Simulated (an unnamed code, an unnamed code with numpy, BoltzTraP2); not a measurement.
# NaLaS2: Seebeck coefficient, 600 K against p-type doping, fitted and tested on a withheld row

System: NaLaS2, 1 Na, 1 La and 2 S in the cell, space group R-3m. Cell as run: a = 6.821, b = 6.821, c = 6.821 Å, angles 35.4, 35.4, 35.4°, 4 atoms. From the study “Carriers in NaLaS2”.

Method: DFT LDA, scalar-relativistic, plane waves, PAW (unnamed code). Settings shared by all rows: cutoff 420 eV. Semilocal functionals usually give gaps that are too small, and light masses that are too light along with them. Spin–orbit coupling is left out, which can shift and split bands of the heavier elements.

Boltzmann transport in rigid bands with a constant relaxation time, without phonon drag. Mean of the diagonal.

The table, with one value held back:

| p-type doping (cm⁻³) | Seebeck coefficient, 600 K (μV/K) |
| --- | --- |
| 1.000e17 | 996.3 |
| 1.000e18 | 797.9 |
| 3.000e18 | ? |
| 1.000e19 | 599.5 |
| 3.000e19 | 505.1 |
| 1.000e20 | 402.2 |
| 3.000e20 | 310.0 |
| 1.000e21 | 214.1 |

Fit the rows given and predict the Seebeck coefficient, 600 K at p-type doping = 3.000e18 cm⁻³.

**Law.** For a non-degenerate semiconductor the Seebeck coefficient moves by (k/e) ln 10 = 198 μV/K for each decade of carriers, a straight line in log10 n. Only rows with |S| over 200 μV/K (a picked bound, near the onset of degeneracy) and past any maximum of |S| are used. In symbols, S = c0 + c1 log10 n, with Seebeck coefficient, 600 K in μV/K.

**Fit.** Least squares on 7 rows: the means are 19.2791 for log10 n and 546.443 for the value; the sums about the means are Sxx = 11.8636 and Sxy = -2329.05. So c1 = Sxy/Sxx = -196.318 and c0 = 546.443 − c1 × 19.2791 = 4331.3.

| p-type doping (cm⁻³) | log10 n | computed | fit | computed − fit |
| --- | --- | --- | --- | --- |
| 1.000e17 | 17 | 996.3 | 993.89 | 2.41 |
| 1.000e18 | 18 | 797.9 | 797.58 | 0.32 |
| 1.000e19 | 19 | 599.5 | 601.26 | -1.76 |
| 3.000e19 | 19.477 | 505.1 | 507.61 | -2.51 |
| 1.000e20 | 20 | 402.2 | 404.94 | -2.74 |
| 3.000e20 | 20.477 | 310.0 | 311.30 | -1.30 |
| 1.000e21 | 21 | 214.1 | 208.62 | 5.48 |

The slope is -196 μV/K a decade, 99 % of the non-degenerate 198.

**Prediction.** At p-type doping = 3.000e18 cm⁻³, log10 n = 18.477, so the law predicts 703.93 μV/K. The computed value is 703.2 μV/K, 0.73 below the prediction (0.1 % of it). The row lies between fitted rows, so this is an interpolation. The miss is smaller than the rms residual of the fit, 2.79.

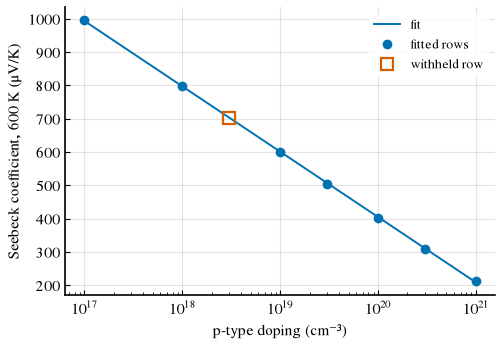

The rows, the fitted law and the withheld row.

Wall times in the study that this comes from, which may hold more runs than are used here (unnamed code, LDA, NaLaS2, 4 atoms, cutoff 420 eV), all on 2 threads of Arm Neoverse V2, shared host:

| run | k-mesh | dense mesh | runs | wall time |
| --- | --- | --- | --- | --- |
| SCF | 6×6×6 | – | 1 | 1.6 s |
| cell relaxation | 9×9×9 | – | 2 | 8.1 to 35 s each |
| SCF, dense-mesh levels and bands, from a saved state | 9×9×9 | 18×18×18 | 1 | 19 s |
| SCF and states at listed k-points, from a saved state | 9×9×9 | – | 3 | 4 to 7.2 s each |

[Hosts, paths, dates, database ids (printed as entryN), source tags and the programs' standing remarks are cut or masked in the printed files.]
